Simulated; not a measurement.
# HfO2 (Fm-3m): modes against biaxial strain in the (001) plane, part 3 of 3

Aim: how do the optical modes of HfO2 (Fm-3m) shift and split under this strain?

DFT LDA, scalar-relativistic, plane waves, PAW; PAW set soft_1.

So far, mean high-frequency dielectric constant: step 5 (zone-centre response at rest) 5.40; step 7 (strain 4 %) 5.46.

### Step 9. Modes of this member: biaxial strain of -4 % in the (001) plane

The zone-centre modes follow for biaxial strain of -4 % in the (001) plane, with the response to a field.

Input file input.yaml:

```yaml
crystal:
  lattice:
    - [0.0, 2.4008315998, 2.5458982633]
    - [2.4008315998, 0.0, 2.5458982633]
    - [2.4008315998, 2.4008315998, 0.0]
  atoms:
    - { symbol: O, position: [0.25, 0.25, 0.25] }
    - { symbol: O, position: [0.75, 0.75, 0.75] }
    - { symbol: Hf, position: [0.0, 0.0, 0.0] }
kpoints:
  mp_grid: { grid: [8, 8, 8] }
hamiltonian:
  xc: lda
  pseudopotentials: { kind: paw, paw: { folder: soft_1 }, xc_functional: pbe }
scf:
  occupations: { method: fixed }
output:
  eigenvalues: true
phonons:
  method: dfpt
  dielectric: true
  rigid_motions: translations
```

The run is started by

```bash
> dft run input.yaml --threads 8 --pin off --max-ram 20480MiB --backend cpu --events-out ev --progress --plain --runs-dir out
```

Numbers of over 12 decimals in the logs are rounded to 6 here.

What it wrote:

```text
[...]
Crystal: 3 atoms, lattice volume = 29.349 Å³
Basis set: ecut = 420 eV, 561 PW (Γ), exchange–correlation on 48×48×48 points (8 copies of the dense FFT grid, shifted against one another)
Bands: 23, of which v1, the nominal top of the filled ones, is band 19 counted from 1 (18 counted from 0)
Symmetry: 16 space group operations
k-points: 260 of 512 (irreducible under 1 space group operation, time reversal used)
[...]
optical modes at Γ + LO–TO along q̂ = [1.0000, 0.0000, 0.0000]:
      ω (cm⁻¹)  modes    IR ((D/Å)²/amu)
[...]
optical modes at Γ + LO–TO along q̂ = [0.0000, 1.0000, 0.0000]:
      ω (cm⁻¹)  modes    IR ((D/Å)²/amu)
[...]
optical modes at Γ + LO–TO along q̂ = [0.0000, 0.0000, 1.0000]:
      ω (cm⁻¹)  modes    IR ((D/Å)²/amu)
        305.87      2            51.4231
        586.09      1             0.0000
        685.38      2             0.0000
        687.31      1            29.8570
[key lines of the parts left out:]
SCF converged after 9 iterations
Free energy (F): -16593.391572 eV
Fermi energy:    16.808356 eV
```

Wall time 61 s (8 threads of Arm Neoverse N1, shared host); peak memory 1.2 GiB; 7.1 min of CPU time.

This step gave:

```
sum-rule residual before enforcement                    : 1.19e-4 eV/Å²
miss of the charge sum rule                             : 8.46e-4 e
estimated error of the dielectric tensor                : 0.01467
estimated error of the Born charges                     : 0.02881 e
highest optical mode at the zone centre (no LO-TO term) : 685.4 cm⁻¹
lowest optical zone-centre mode                         : 305.9 cm⁻¹
mean high-frequency dielectric constant                 : 5.438
largest Born charge (third of the trace)                : 5.641 e
mean static dielectric constant                         : 26.48
top of the zone-centre spectrum with the field          : 687.3 cm⁻¹
```

Without the LO-TO term. Patterns of degenerate modes are one choice out of their space. The modes at Γ (shares of kinetic energy by element, %):

| mode | frequency (cm⁻¹) | symmetry | O % | Hf % |
| --- | --- | --- | --- | --- |
| 1 | 0.0 | acoustic | 15 | 85 |
| 2 | 0.0 | acoustic | 15 | 85 |
| 3 | 0.0 | acoustic | 15 | 85 |
| 4 | 305.9 | Eu | 85 | 15 |
| 5 | 305.9 | Eu | 85 | 15 |
| 6 | 306.0 | A2u | 85 | 15 |
| 7 | 586.1 | B1g | 100 | 0 |
| 8 | 685.4 | Eg | 100 | 0 |
| 9 | 685.4 | Eg | 100 | 0 |

Transverse modes. Infrared lines, with heights relative to the strongest:

| position (cm⁻¹) | lines merged | relative intensity |
| --- | --- | --- |
| 306 | 2 | 100 |
| 586 | 1 | 0.0 |
| 685 | 1 | 0.0 |

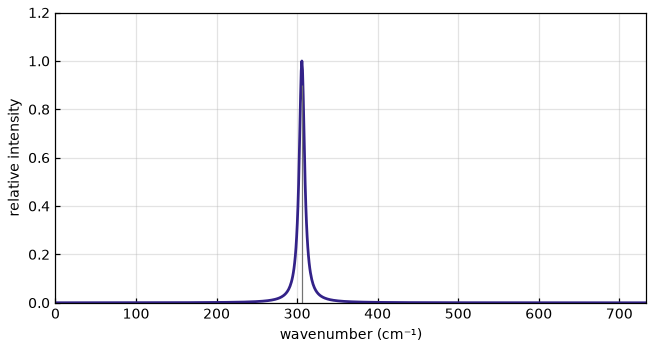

The infrared spectrum, broadened with Lorentzians of width 8 cm⁻¹; bars mark the lines.

Without the LO-TO term the lowest optical mode is real, 306 cm⁻¹, and the highest lies at 685.4 cm⁻¹.

### Step 10. All members side by side

The members are set side by side, also those not shown above.

Stress is positive in compression; energies are extrapolated to zero smearing, and E0 is that at rest; the axis is the normal of the plane; the edges not held and the atoms are relaxed in each cell. State of the crystal along the series:

| strain (%) | in-plane stress (GPa) | free strain along [001] (%) | E - E0 (meV/atom) | gap on mesh (eV) | ε∞ along the axis | ε∞ across the axis, mean | ε0 along the axis | ε0 across the axis, mean | largest Born charge in size, a third of the trace (e) | top mode with the field, highest of q along x, y and z (cm⁻¹) |
| --- | --- | --- | --- | --- | --- | --- | --- | --- | --- | --- |
| -4 | 31.08 | 1.801 | 76.16 | 3.065 | 5.728 | 5.293 | 28.9 | 25.26 | 5.641 | 687.3 |
| -3 | 22.55 | 1.31 | 42.07 | 3.292 | 5.625 | 5.308 | 29.9 | 26.81 | 5.625 | 673.3 |
| -2 | 14.54 | 0.8474 | 18.34 | 3.487 | 5.538 | 5.331 | 31.15 | 28.79 | 5.61 | 658.9 |
| -1 | 7.027 | 0.4114 | 4.466 | 3.635 | 5.461 | 5.36 | 32.75 | 31.36 | 5.599 | 644.6 |
| 0 | 0.00143 | 0 | 0 | 3.661 | 5.395 | 5.395 | 34.76 | 34.76 | 5.59 | 630.4 |
| 1 | -6.559 | -0.3823 | 4.271 | 3.518 | 5.338 | 5.435 | 37.28 | 39.32 | 5.583 | 619.7 |
| 2 | -12.68 | -0.7393 | 16.95 | 3.352 | 5.291 | 5.48 | 40.5 | 45.72 | 5.578 | 608.5 |
| 3 | -18.37 | -1.069 | 37.52 | 3.151 | 5.252 | 5.529 | 44.63 | 55.2 | 5.575 | 599.6 |
| 4 | -23.67 | -1.374 | 65.6 | 2.955 | 5.221 | 5.584 | 50.12 | 70.61 | 5.574 | 600 |

Without the LO-TO term; optical modes are counted from below at rest and tracked from member to member by their patterns, and modes that stay within 0.3 cm⁻¹ of each other stand once; labels, where given, are those at rest, then, where named, those of the strained cell; the edges not held and the atoms are relaxed in each cell. Optical modes along the series:

| strain (%) | optical mode 1 T1u to Eu pair part (cm⁻¹) | optical mode 2 T1u to A2u single part (cm⁻¹) | optical mode 3 T2g to Eg pair part (cm⁻¹) | optical mode 4 T2g single part (cm⁻¹) |
| --- | --- | --- | --- | --- |
| -4 | 305.9 | 306 | 685.4 | 586.1 |
| -3 | 293.6 | 292 | 663.3 | 589.6 |
| -2 | 279.9 | 277.8 | 641.1 | 592.5 |
| -1 | 264.9 | 263.2 | 618.9 | 594.7 |
| 0 | 248.3 | 248.3 | 596.5 | 596.5 |
| 1 | 230.4 | 233.2 | 573.9 | 597.8 |
| 2 | 210.7 | 217.7 | 551.3 | 598.9 |
| 3 | 189 | 201.9 | 528.4 | 599.6 |
| 4 | 164.6 | 185.5 | 505.3 | 600 |

Value and slope at zero strain of a cubic (a lower polynomial where under five rows exist) through the rows within 2 % of rest. Slopes at rest:

| mode | frequency (cm⁻¹) | shift per percent of strain (cm⁻¹) | shift per GPa of compressive stress (cm⁻¹) |
| --- | --- | --- | --- |
| optical mode 1 T1u to Eu pair part | 248.4 | -17.23 | 2.54 |
| optical mode 2 T1u to A2u single part | 248.4 | -15 | 2.21 |
| optical mode 3 T2g to Eg pair part | 596.5 | -22.46 | 3.31 |
| optical mode 4 T2g single part | 596.5 | 1.56 | -0.23 |

### Step 11. What came out

```
members                                                          : 9
highest optical mode at the zone centre (no LO-TO term), at rest : 596.5 cm⁻¹
biaxial modulus in the (001) plane                               : 679 GPa
optical mode 1 T1u to Eu pair part, shift per percent            : -17.23 cm⁻¹
optical mode 2 T1u to A2u single part, shift per percent         : -15.00 cm⁻¹
optical mode 3 T2g to Eg pair part, shift per percent            : -22.46 cm⁻¹
optical mode 4 T2g single part, shift per percent                : 1.56 cm⁻¹
```

What this shows: The stress changes by 6.79 GPa for each percent, a biaxial modulus of 679 GPa in the (001) plane. For each percent the free edge responds with -0.40 %. The strain lowers the symmetry: the level at 596.5 cm⁻¹ splits, into 685.4 and 586.1 cm⁻¹ at -4 %. Within 2 % of rest optical mode 4 T2g single part bends away from a straight line, so a single slope holds only near rest. The fastest shift in the table of slopes is -22.5 cm⁻¹ for each percent (optical mode 3 T2g to Eg pair part), or 3.3 cm⁻¹ for each GPa of compressive stress. For small strain, the measured shift of a line that Raman or infrared light can see, divided by its slope, estimates the stress, if the state of stress is of this kind. For infrared-active modes these slopes hold for the transverse lines; longitudinal ones carry the field and shift otherwise. These are harmonic frequencies at zero temperature: anharmonic shifts, linewidths and thermal expansion are left out. Spin-orbit coupling is left out, which can matter for the heavy elements here. The PAW files were made for PBE; the program adapts parts of them to the functional of the run, but their partial waves stay those of PBE, an approximation that was not tested in this session. Only the zone centre was solved, so an instability at another wavevector cannot show here. The cubic phase of this oxide is a high-temperature one, known to be unstable at zero temperature to an oxygen mode at X.

[Logs are printed without paths, hosts, clocks, repeated set-up lines and the standing remarks that a program may print on its own settings, such as how far it seeks lower states.]

[Hosts, paths, dates, database ids (printed as entryN), source tags and the programs' standing remarks are cut or masked in the printed files.]
